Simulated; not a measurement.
# Rb2CdSe2O6 (R-3m): G0W0 against the exchange fraction of its start

Wanted: the sensitivity of G0W0 for Rb2CdSe2O6 (R-3m) to the exact-exchange fraction.

Main program and level: unnamed code; G0W0 on a series of starts, plane waves, PAW.

### 1. The structure

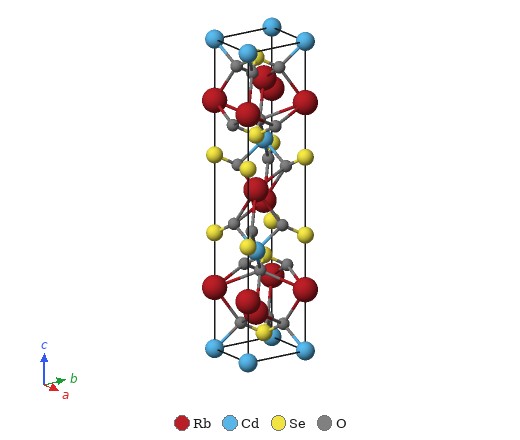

The cell as given, slightly off an axis (rubidium red, cadmium blue, selenium yellow, oxygen grey). This picture shows the conventional cell, with its axes. Bonds to atoms that aren't drawn are left out. Some periodic images of atoms are drawn too.

Structure file:

```cif
data_structure
_symmetry_space_group_name_H-M 'P 1'
_symmetry_Int_Tables_number 1
_cell_length_a 7.3488
_cell_length_b 7.3488
_cell_length_c 7.3488
_cell_angle_alpha 46.063
_cell_angle_beta 46.063
_cell_angle_gamma 46.063
_cell_volume 187.74
loop_
_atom_site_label
_atom_site_type_symbol
_atom_site_fract_x
_atom_site_fract_y
_atom_site_fract_z
_atom_site_occupancy
Rb1 Rb 0.80227 0.80227 0.80227 1
Rb2 Rb 0.19773 0.19773 0.19773 1
Cd3 Cd 0.00000 0.00000 0.00000 1
Se4 Se 0.62585 0.62585 0.62585 1
Se5 Se 0.37415 0.37415 0.37415 1
O6 O 0.74481 0.27652 0.74481 1
O7 O 0.74481 0.74481 0.27652 1
O8 O 0.27652 0.74481 0.74481 1
O9 O 0.25519 0.72348 0.25519 1
O10 O 0.72348 0.25519 0.25519 1
O11 O 0.25519 0.25519 0.72348 1
```

Geometry: measured cell, ions relaxed with PBE. The runs that relaxed it are not among those shown.

### 2. Start PBE

G0W0 replaces the xc potential by the self-energy, built once from these orbitals. Only a window of levels is corrected, while the sums run over the empty bands that the input names. This step takes PAW set soft_1 files.

This step: G0W0 on PBE, plane waves, PAW; PAW set soft_1.

input.yaml

```yaml
crystal:
  lattice:
    - [2.87515, 1.6599686265, 6.5561666667]
    - [-2.87515, 1.6599686265, 6.5561666667]
    - [0.0, -3.3199372529, 6.5561666667]
  atoms:
    - { symbol: Rb, position: [0.8022665693, 0.8022665693, 0.8022665693] }
    - { symbol: Rb, position: [0.1977334307, 0.1977334307, 0.1977334307] }
    - { symbol: Cd, position: [0.0, 0.0, 0.0] }
    - { symbol: Se, position: [0.6258540386, 0.6258540386, 0.6258540386] }
    - { symbol: Se, position: [0.3741459614, 0.3741459614, 0.3741459614] }
    - { symbol: O, position: [0.7448088786, 0.27651698, 0.7448088786] }
    - { symbol: O, position: [0.7448088786, 0.7448088786, 0.27651698] }
    - { symbol: O, position: [0.27651698, 0.7448088786, 0.7448088786] }
    - { symbol: O, position: [0.2551911214, 0.72348302, 0.2551911214] }
    - { symbol: O, position: [0.72348302, 0.2551911214, 0.2551911214] }
    - { symbol: O, position: [0.2551911214, 0.2551911214, 0.72348302] }
kpoints:
  mp_grid: { grid: [4, 4, 4] }
hamiltonian:
  xc: pbe
  pseudopotentials: { kind: paw, paw: { folder: soft_1 } }
scf:
  occupations: { method: fixed }
gw:
  n_empty_bands: 783
  ecut_chi: 150.0
  qp_bands: [v3, c3]
  qp_kpoints: band_edges
  screening: { model: contour_deformation }
```

Started as:

```console
$ dft run input.yaml --threads 4 --pin off --max-ram 138240MiB --backend cuda --events-out ev --progress --plain --runs-dir out --devices 1 --max-vram 26GiB
```

Numbers of over 12 decimals in the logs are rounded to 6 here.

The log of the run:

```text
GPUs: using 1 of 1 available (devices: 1).
Engine: dft, x86_64-unknown-linux-gnu
Pseudopotentials: kind: paw
Pseudopotential: Rb, paw, valence charge 9, recommended cutoff 420 eV (normal), soft_1/Rb.paw
Pseudopotential: Cd, paw, valence charge 20, recommended cutoff 420 eV (normal), soft_1/Cd.paw
Pseudopotential: Se, paw, valence charge 16, recommended cutoff 420 eV (normal), soft_1/Se.paw
Pseudopotential: O, paw, valence charge 6, recommended cutoff 420 eV (normal), soft_1/O.paw
Functional definition: PBE
  parameter kappa = 0.804
  parameter beta = 0.066725
  exchange = pbe_x(kappa = kappa, mu = beta*pi^2/3)
  correlation = pbe_c(beta = beta)
device memory: the entry about to start is reckoned to put 5.5 GiB on a device that reports 58.3 GiB free (of which the cap on the GPU budget leaves the run 26.0 GiB)
GPU FFT provider: cuFFT
GPU libraries: cuBLAS 13.8.2, cuFFT 12.4.0, cuSOLVER 12.3.4
Crystal: 11 atoms, lattice volume = 187.742 Å³
Basis set: ecut = 420 eV, 3717 PW (Γ)
Bands: 64, of which v1, the nominal top of the filled ones, is band 53 counted from 1 (52 counted from 0)
Symmetry: 12 space group operations
Space group: R-3m (ITA 166), of the structure as read, at distance tolerance 5.7e-5 Å
k-points: 13 of 64
Non-local potential: Rb, projectors of the file, l = 0: 3, l = 1: 2, l = 2: 2
Non-local potential: Cd, projectors of the file, l = 0: 3, l = 1: 2, l = 2: 2, l = 3: 1
Non-local potential: Se, projectors of the file, l = 0: 2, l = 1: 2, l = 2: 3, l = 3: 1
Non-local potential: O, projectors of the file, l = 0: 2, l = 1: 2, l = 2: 1
PAW form: soft (Blöchl's): semilocal exchange-correlation on the pseudo side does not see the compensation charge
PAW one-centre angular grid: Rb, 110 points (default); XC on 64 Gauss nodes
PAW one-centre angular grid: Cd, 590 points (default); XC on 64 Gauss nodes
PAW one-centre angular grid: Se, 590 points (default); XC on 64 Gauss nodes
PAW one-centre angular grid: O, 110 points (default); XC on 64 Gauss nodes
Initial density: superposition of atomic densities (chi_scale 0.1, normalization cell, long waves kept (reshape's long-wave potential 0.06 eV rms))
Initial wavefunctions: pseudopotential atomic-orbital guess
GPU buffer pool allocated for 125000 grid points (all kernels)
GPU transforms: local potential and band sums: pruned to the plane-wave sphere, on 50×50×50
Functional: x = pbe(κ = 0.804, μ = 0.219515), c = pbe(β = 0.066725)
SCF iter   1: F=—  HF=-29140.416191 eV  |F-HF|=—  |Δ(HF+E_count)|=         —  Δρ=8.31e-2  dr2=2.58e1  ethr=3.10e-3  ⟨swp⟩=4.8  Hψ=2667  notcnv=0  defer=100
preconditioner: auto → Resta (q_TF=auto, 2.480 Å⁻¹)  ε∞=3.8  [insulator: Δε(μ)=2.700 eV  Ē_g=13.925 eV  n_scr=46 (ndim 8)  ℏωp=23.3 eV  f_vac=0.022  ε∞_Penn≈3.8]
SCF iter   2: F=—  HF=-29132.848484 eV  |F-HF|=—  |Δ(HF+E_count)|=    7.57e0  Δρ=3.45e-2  dr2=4.71e0  ethr=3.10e-3  ⟨swp⟩=3.0  Hψ=1788  notcnv=0  defer=99
SCF iter   3: F=—  HF=-29131.213894 eV  |F-HF|=—  |Δ(HF+E_count)|=    1.63e0  Δρ=1.10e-2  dr2=3.79e-1  ethr=3.10e-3  ⟨swp⟩=3.1  Hψ=1683  notcnv=0  defer=101
SCF iter   4: F=—  HF=-29131.134407 eV  |F-HF|=—  |Δ(HF+E_count)|=   7.95e-2  Δρ=5.85e-3  dr2=8.12e-2  ethr=3.58e-4  ⟨swp⟩=3.0  Hψ=1457  notcnv=0  defer=100
SCF iter   5: F=—  HF=-29131.126552 eV  |F-HF|=—  |Δ(HF+E_count)|=   7.86e-3  Δρ=4.04e-3  dr2=2.96e-2  ethr=7.66e-5  ⟨swp⟩=3.0  Hψ=1459  notcnv=0  defer=115
SCF iter   6: F=—  HF=-29131.120969 eV  |F-HF|=—  |Δ(HF+E_count)|=   5.58e-3  Δρ=7.61e-4  dr2=1.13e-3  ethr=2.79e-5  ⟨swp⟩=2.9  Hψ=1127  notcnv=0  defer=115
SCF iter   7: F=—  HF=-29131.121882 eV  |F-HF|=—  |Δ(HF+E_count)|=   9.13e-4  Δρ=1.94e-4  dr2=1.10e-4  ethr=1.06e-6  ⟨swp⟩=2.0  Hψ=1627  notcnv=0  defer=115
SCF iter   8: F=—  HF=-29131.121914 eV  |F-HF|=—  |Δ(HF+E_count)|=   3.21e-5  Δρ=1.04e-4  dr2=2.37e-5  ethr=1.04e-7  ⟨swp⟩=2.0  Hψ=1439  notcnv=0  defer=112
[...]
device memory: the entry about to start is reckoned to put 9.4 GiB on a device that reports 58.3 GiB free (of which the cap on the GPU budget leaves the run 26.0 GiB)
NSCF: frozen V_eff on 13 k-points
G₀W₀ screening: q 1/13
[... further progress lines ...]
device memory: the entry about to start is reckoned to put 1.3 GiB on a device that reports 58.4 GiB free (of which the cap on the GPU budget leaves the run 26.0 GiB)
NSCF: frozen V_eff on 1 k-points
device memory: the entry about to start is reckoned to put 1.3 GiB on a device that reports 58.4 GiB free (of which the cap on the GPU budget leaves the run 26.0 GiB)
NSCF: frozen V_eff on 1 k-points
device memory: the entry about to start is reckoned to put 1.3 GiB on a device that reports 58.4 GiB free (of which the cap on the GPU budget leaves the run 26.0 GiB)
NSCF: frozen V_eff on 1 k-points
SCF converged after 11 iterations
Free energy (F): -29131.121936 eV
Harris-Foulkes:  -29131.121936 eV  (|F-HF|=8.09e-9)
Internal energy: -29131.121936 eV  (E = F + TS)
E sigma→0 (E₀):  -29131.121936 eV
Fermi energy:    5.612632 eV
--- Per-component energies (eV) ---
  E_band       = -1532.218829
  E_kinetic    = 2035.356138
  E_local      = -14103.727757  (includes V_loc(G=0)·N_el)
  E_nonlocal   = 107.796766
  E_hartree    = 6443.647597
  E_xc         = -1005.452851
  E_vxc        = -1184.730674  (∫ρ·V_xc dr)
  E_paw        = -14580.764866  (= ΣΔE_a)
  E_vpaw       = -1274.212313  (= ΣTr[D̂ρ^β])
  E_aug_tail   = 0.004278  (compensation charges beyond the density's cutoff)
  E_ewald      = -8027.981240
  E_smearing   = -0.000000  (= −TS)
  E_closure    = -0.000000  (closes the sum)
  Σ components = -29131.121936   (vs F -29131.121936, Δ=0.00e0)
--- Band table (eV; the first three rows and the last of 13) ---
  k-point 0: bands = [... 49 lower, 5.3145, 5.4143, 5.4143, 5.4676, 9.4948, 10.3129, 10.3129, 10.9751, ... 7 higher]
  k-point 1: bands = [... 49 lower, 5.1819, 5.2331, 5.4336, 5.4879, 9.9317, 10.2906, 10.5023, 11.5049, ... 7 higher]
  k-point 2: bands = [... 49 lower, 5.1165, 5.2852, 5.4399, 5.5925, 10.1819, 10.3317, 11.0980, 11.8946, ... 7 higher]
  k-point 12: bands = [... 49 lower, 5.3251, 5.3468, 5.4343, 5.4502, 9.7744, 10.3413, 10.3946, 10.3946, ... 7 higher]
--- G₀W₀: contour deformation, 6 samples at zero and on the imaginary axis and 2 off it, 64 q-points, 783 empty bands' worth ---
  eigenvalues of the whole cell's RPA ε∞ on this k-mesh (on a slab, of 1 + 4πα/V) = 2.6582, 3.3176, 3.3176; static W/v taken at q = 0 is 0.317450
  bands read: the sum over 836 bands ends inside a degenerate multiplet in 1 slot, whose members it reads at an even weight; the widest, k=7: bands 836 to 837 (counted from 1) at 1/2 each
  gw.qp_kpoints: band_edges: 13 of 13 stored k-points solved, in 1 pass; an edge of the gap read off the rows below is read off those points alone
    ik  band        ε_KS         Σx   Σc(E_QP)       V_xc       Z   E_QP_lin       E_QP  E_QP is
     0    51      5.4143   -27.7448     4.2645   -22.5027  0.7562     4.4226     4.4368  root
     0    52      5.4143   -27.7448     4.2645   -22.5027  0.7562     4.4226     4.4368  root
     0    53      5.4676   -26.3423     4.7060   -20.6321  0.7423     4.4465     4.4634  root
     0    54      9.4948   -10.0183    -4.0477   -14.9270  0.8312    10.3617    10.3559  root
     0    55     10.3129   -10.9678    -3.3566   -15.3994  0.8074    11.3984    11.3878  root
     0    56     10.3129   -10.9678    -3.3566   -15.3994  0.8074    11.3984    11.3878  root
     1    51      5.2331   -26.0765     4.6529   -20.3939  0.7430     4.1851     4.2036  root
     1    52      5.4336   -27.5227     4.3401   -22.2056  0.7538     4.4423     4.4567  root
     1    53      5.4879   -24.4499     3.5306   -19.8550  0.7625     4.4072     4.4237  root
     1    54      9.9317   -11.1362    -3.5399   -15.6390  0.8149    10.9024    10.8947  root
     1    55     10.2906   -11.0701    -3.2960   -15.4340  0.8065    11.3688    11.3585  root
     1    56     10.5023   -10.3179    -3.7180   -15.0550  0.8147    11.5311    11.5214  root
     2    51      5.2852   -23.0390     3.2250   -18.6640  0.7677     4.1159     4.1353  root
     2    52      5.4399   -27.6102     4.3297   -22.3091  0.7543     4.4543     4.4685  root
[...]
12    52      5.4343   -26.2723     4.7105   -20.5500  0.7422     4.4053     4.4225  root
    12    53      5.4502   -23.6653     3.1694   -19.3937  0.7686     4.3312     4.3480  root
    12    54      9.7744   -10.9058    -4.1754   -16.0845  0.8237    10.7862    10.7777  root
    12    55     10.3413   -10.3840    -3.8060   -15.2152  0.8250    11.3754    11.3665  root
    12    56     10.3946   -10.9702    -3.4382   -15.5028  0.8061    11.5003    11.4889  root
```

It took 1.8 min on 1 × NVIDIA H100 80GB HBM3 (shared by 3 runs) with 4 threads of AMD EPYC 7R13 (Zen 3), shared host; peak memory 3.3 GiB.

Numbers from this step:

| Quantity | Value |
| --- | --- |
| bands summed | 836 |
| RPA ε∞ on this mesh (eigenvalues) | 2.658, 3.318, 3.318 |
| plane waves in the screening matrix | 781 |
| q-points in the mesh | 64 |
| G0W0 gap on the mesh | 5.801 eV |
| k of the valence top | 0.25, -0.5, -0.25 |
| k of the conduction bottom | 0, 0, 0 |
| starting gap on the mesh | 3.882 eV |
| Z at the valence top | 0.7634 |
| Z at the conduction bottom | 0.8312 |
| least direct G0W0 gap on the computed points | 5.892 eV |

The gap on the mesh goes from 3.88 eV to 5.80 eV, a correction of +1.92 eV. Between the two edge states, bare exchange in place of the xc potential would open the gap by 9.42 eV, and correlation takes back 7.51 eV.

### 3. Start PBE with 5 % screened exact exchange

The share of exact exchange in the start is moved, to follow start and result together. These starts are built on PBE, whatever the semilocal base run was.

This step: G0W0 on PBE with a share 0.05 of screened exact exchange (omega 0.2078 1/A), plane waves, PAW; PAW set soft_1.

input.yaml: that of step 2 with these lines changed.

```diff
@@ -20,3 +20,6 @@
 hamiltonian:
-  xc: pbe
+  xc:
+    exchange: pbe
+    correlation: pbe
+    exx: { coeff: 0.05, omega: 0.2078 }
   pseudopotentials: { kind: paw, paw: { folder: soft_1 } }
```

The log of the run:

```text
GPUs: using 1 of 1 available (devices: 1).
[...]
davidson cushion auto → on  (no smearing: the cushion is to keep the highest requested band from converging to the state above it; pin scf.eigensolver.cushion to override)
[...]
GPU FFT provider: cuFFT
GPU libraries: cuBLAS 13.8.2, cuFFT 12.4.0, cuSOLVER 12.3.4
Crystal: 11 atoms, lattice volume = 187.742 Å³
Basis set: ecut = 420 eV, 3717 PW (Γ)
Bands: 64, of which v1, the nominal top of the filled ones, is band 53 counted from 1 (52 counted from 0)
Symmetry: 12 space group operations
[...]
k-points: 13 of 64
[...]
GPU buffer pool allocated for 125000 grid points (all kernels)
[...]
SCF iter   1: F=—  HF=-29140.226471 eV  |F-HF|=—  |Δ(HF+E_count)|=         —  Δρ=8.26e-2  dr2=2.57e1  ethr=1.00e-1  ⟨swp⟩=7.2  Hψ=2730  notcnv=0
[...]
0    51      5.1863   -27.7340     4.1684   -22.7077  0.7644     4.3184     4.3283  root
     0    52      5.1863   -27.7340     4.1684   -22.7077  0.7644     4.3184     4.3283  root
     0    53      5.2237   -26.3508     4.5930   -20.8780  0.7509     4.3323     4.3439  root
     0    54      9.6046    -9.8969    -4.0124   -14.7348  0.8372    10.4350    10.4300  root
     0    55     10.3862   -10.8128    -3.3253   -15.1855  0.8148    11.4428    11.4336  root
     0    56     10.3862   -10.8128    -3.3253   -15.1855  0.8148    11.4428    11.4336  root
     1    51      4.9895   -26.0761     4.5455   -20.6247  0.7514     4.0708     4.0836  root
     1    52      5.2036   -27.5355     4.2360   -22.4429  0.7622     4.3371     4.3471  root
[...]
12    53      5.2603   -23.6502     3.0746   -19.5629  0.7770     4.2349     4.2476  root
    12    54      9.8946   -10.7920    -4.1414   -15.8963  0.8300    10.8647    10.8574  root
    12    55     10.4450   -10.2597    -3.7644   -15.0087  0.8314    11.4371    11.4296  root
    12    56     10.4714   -10.8268    -3.4025   -15.2940  0.8135    11.5459    11.5362  root
[key lines of the parts left out:]
Free energy (F): -29133.018959 eV
Fermi energy:    5.415211 eV
```

Elapsed: 3.5 min, on 1 × NVIDIA H100 80GB HBM3 (shared by 3 runs) with 4 threads; peak memory 4 GiB; 5.9 min of CPU time.

This step gave:

| Item | Value |
| --- | --- |
| bands summed | 836 |
| RPA ε∞ on this mesh (eigenvalues) | 2.591, 3.193, 3.193 |
| plane waves in the screening matrix | 781 |
| q-points in the mesh | 64 |
| G0W0 gap on the mesh | 5.981 eV |
| k of the valence top | 0.25, -0.5, -0.25 |
| k of the conduction bottom | 0, 0, 0 |
| starting gap on the mesh | 4.189 eV |
| Z at the valence top | 0.7723 |
| Z at the conduction bottom | 0.8372 |
| least direct G0W0 gap on the computed points | 6.086 eV |

Against the run with 4×4×4 mesh, 783 empty bands, screening to 150 eV, PAW set soft_1 files on PBE, the gap moves by +0.18 eV, while the start moved by +0.31 eV.

### 4. Start PBE with 15 % screened exact exchange

This step: G0W0 on PBE with a share 0.15 of screened exact exchange (omega 0.2078 1/A), plane waves, PAW; PAW set soft_1.

input.yaml: that of step 3 with these lines changed.

```diff
@@ -23,3 +23,3 @@
     correlation: pbe
-    exx: { coeff: 0.05, omega: 0.2078 }
+    exx: { coeff: 0.15, omega: 0.2078 }
   pseudopotentials: { kind: paw, paw: { folder: soft_1 } }
```

The log of the run:

```text
GPUs: using 1 of 1 available (devices: 1).
[...]
GPU FFT provider: cuFFT
GPU libraries: cuBLAS 13.8.2, cuFFT 12.4.0, cuSOLVER 12.3.4
Crystal: 11 atoms, lattice volume = 187.742 Å³
Basis set: ecut = 420 eV, 3717 PW (Γ)
Bands: 64, of which v1, the nominal top of the filled ones, is band 53 counted from 1 (52 counted from 0)
Symmetry: 12 space group operations
[...]
k-points: 13 of 64
[...]
1    51      4.5504   -22.9013     2.9413   -19.0895  0.7918     3.6718     3.6799  root
     1    52      4.7334   -27.5526     4.0412   -22.9179  0.7777     4.1359     4.1398  root
[...]
12    53      4.8752   -23.6170     2.8955   -19.9052  0.7926     4.0524     4.0590  root
    12    54     10.1457   -10.5733    -4.0695   -15.5112  0.8415    11.0192    11.0142  root
    12    55     10.6291   -10.5470    -3.3327   -14.8766  0.8270    11.6333    11.6261  root
    12    56     10.6291   -10.5470    -3.3327   -14.8766  0.8270    11.6333    11.6261  root
[key lines of the parts left out:]
Free energy (F): -29136.908389 eV
Fermi energy:    5.016337 eV
```

Elapsed: 3 min, on 1 × NVIDIA H100 80GB HBM3 (shared by 3 runs) with 4 threads; peak memory 4 GiB.

This step gave:

```yaml
bands_summed: 836
rpa_eps_infinity_on_this_mesh_eigenvalues: 2.470, 2.978, 2.978
plane_waves_in_the_screening_matrix: 781
g0w0_gap_on_the_mesh: 6.328 eV
k_of_the_valence_top: 0.25, -0.5, -0.25
k_of_the_conduction_bottom: 0, 0, 0
starting_gap_on_the_mesh: 4.817 eV
least_direct_g0w0_gap_on_the_computed_points: 6.453 eV
```

Against the run with 4×4×4 mesh, 783 empty bands, screening to 150 eV, PAW set soft_1 files on PBE with 5 % screened exact exchange, the gap moves by +0.35 eV, while the start moved by +0.63 eV.

### 5. Start PBE with 30 % screened exact exchange

This step: G0W0 on PBE with a share 0.3 of screened exact exchange (omega 0.2078 1/A), plane waves, PAW; PAW set soft_1.

input.yaml: that of step 4 with these lines changed.

```diff
@@ -23,3 +23,3 @@
     correlation: pbe
-    exx: { coeff: 0.15, omega: 0.2078 }
+    exx: { coeff: 0.3, omega: 0.2078 }
   pseudopotentials: { kind: paw, paw: { folder: soft_1 } }
```

The log of the run:

```text
GPUs: using 1 of 1 available (devices: 1).
[...]
GPU FFT provider: cuFFT
GPU libraries: cuBLAS 13.8.2, cuFFT 12.4.0, cuSOLVER 12.3.4
Crystal: 11 atoms, lattice volume = 187.742 Å³
Basis set: ecut = 420 eV, 3717 PW (Γ)
Bands: 64, of which v1, the nominal top of the filled ones, is band 53 counted from 1 (52 counted from 0)
Symmetry: 12 space group operations
[...]
k-points: 13 of 64
[...]
1    51      3.9504   -22.8528     2.6768   -19.6437  0.8129     3.4159     3.4181  root
     1    52      4.0035   -27.5667     3.7754   -23.6440  0.7982     3.8560     3.8562  root
[...]
12    53      4.2851   -23.5619     2.6512   -20.4284  0.8132     3.8009     3.8027  root
    12    54     10.5458   -10.2633    -3.9556   -14.9151  0.8565    11.2445    11.2419  root
    12    55     10.8739   -10.1445    -3.2316   -14.2532  0.8446    11.7553    11.7509  root
    12    56     10.8739   -10.1445    -3.2316   -14.2532  0.8446    11.7553    11.7509  root
[key lines of the parts left out:]
Free energy (F): -29142.971003 eV
Fermi energy:    4.407680 eV
```

It took 3.2 min on 1 × NVIDIA H100 80GB HBM3 (shared by 3 runs) with 4 threads; peak memory 4 GiB; 5.1 min of CPU time.

This step gave:

```yaml
bands_summed: 836
rpa_eps_infinity_on_this_mesh_eigenvalues: 2.318, 2.721, 2.721
plane_waves_in_the_screening_matrix: 781
g0w0_gap_on_the_mesh: 6.815 eV
k_of_the_valence_top: 0.25, -0.5, -0.25
k_of_the_conduction_bottom: 0, 0, 0
starting_gap_on_the_mesh: 5.789 eV
least_direct_g0w0_gap_on_the_computed_points: 6.946 eV
```

Against the run with 4×4×4 mesh, 783 empty bands, screening to 150 eV, PAW set soft_1 files on PBE with 15 % screened exact exchange, the gap moves by +0.49 eV, while the start moved by +0.97 eV.

(Part 1 of 2 ends here.)

[Paths, hosts, dates, memory and timing lines, banners, echoed tables and standing remarks are left out of the program output.]

[Logs are printed without paths, hosts, clocks, repeated set-up lines and the standing remarks that a program may print on its own settings, such as how far it seeks lower states.]

[Runs of the session that timed out or met a known fault of the program may be left out.]

[Cells called generated may have been cut or substituted from an entry of the Crystallography Open Database or the Materials Project.]

[Hosts, paths, dates, database ids (printed as entryN), source tags and the programs' standing remarks are cut or masked in the printed files.]
